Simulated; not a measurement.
# The band structure of ZrSe₂ by LDA, PBEsol and PBE

ZrSe₂ (space group P3̄m1, No. 164); a = 3.798 Å and c = 6.192 Å. The same cell and path were run with LDA, PBEsol and PBE. Each set has its zero at its own valence-band top.

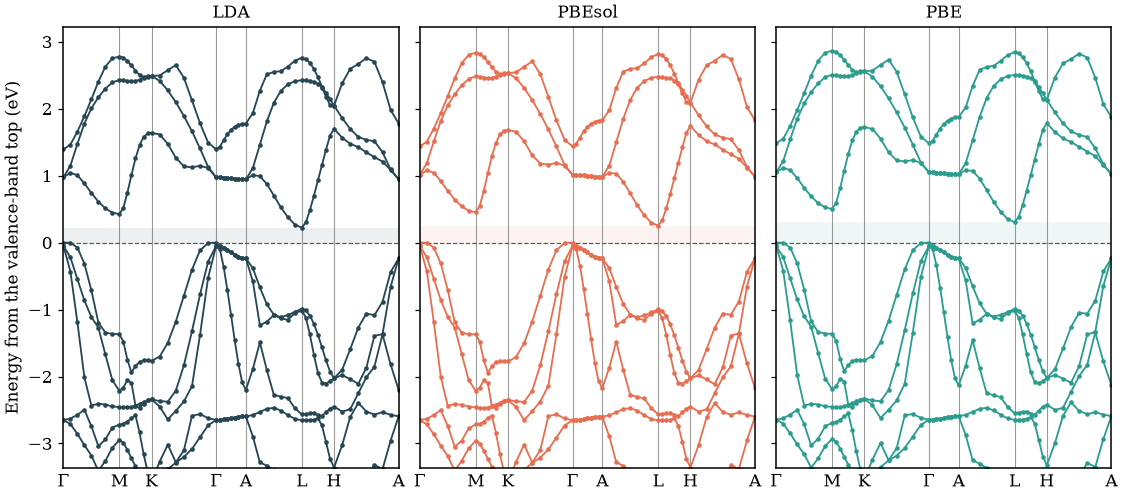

```
functional  gap on the path (eV)  smallest vertical gap (eV)  valence top  conduction bottom
       LDA                  0.22                        0.97            Γ                  L
    PBEsol                  0.25                        1.01            Γ                  L
       PBE                  0.31                        1.05            Γ                  L
```

PBE gives the widest gap on this path, 0.31 eV, and LDA the narrowest, 0.22 eV: 0.09 eV apart. Both band edges stay at the same points. The run leaves out spin–orbit coupling, which splits some of these bands by up to a few tenths of an eV.

Unless a measurement is named, the values are calculated.

What the underlying runs cost (ZrSe2, 3 atoms, k-mesh 12×12×6, cutoff 420 eV), all on 4 threads of AMD EPYC 9R14 (Zen 4), shared host:

| run | level | dense mesh | wall time |
| --- | --- | --- | --- |
| relaxation of atoms | PBE | – | 8.7 s |
| SCF, dense-mesh levels and bands, from a saved state | PBE | 18×18×10 | 5.2 s |
| SCF | LDA | – | 2.3 s |
| SCF, dense-mesh levels and bands, from a saved state | LDA | 18×18×8 | 4.2 s |
| SCF | PBEsol | – | 2.6 s |
| SCF, dense-mesh levels and bands, from a saved state | PBEsol | 18×18×8 | 4.5 s |
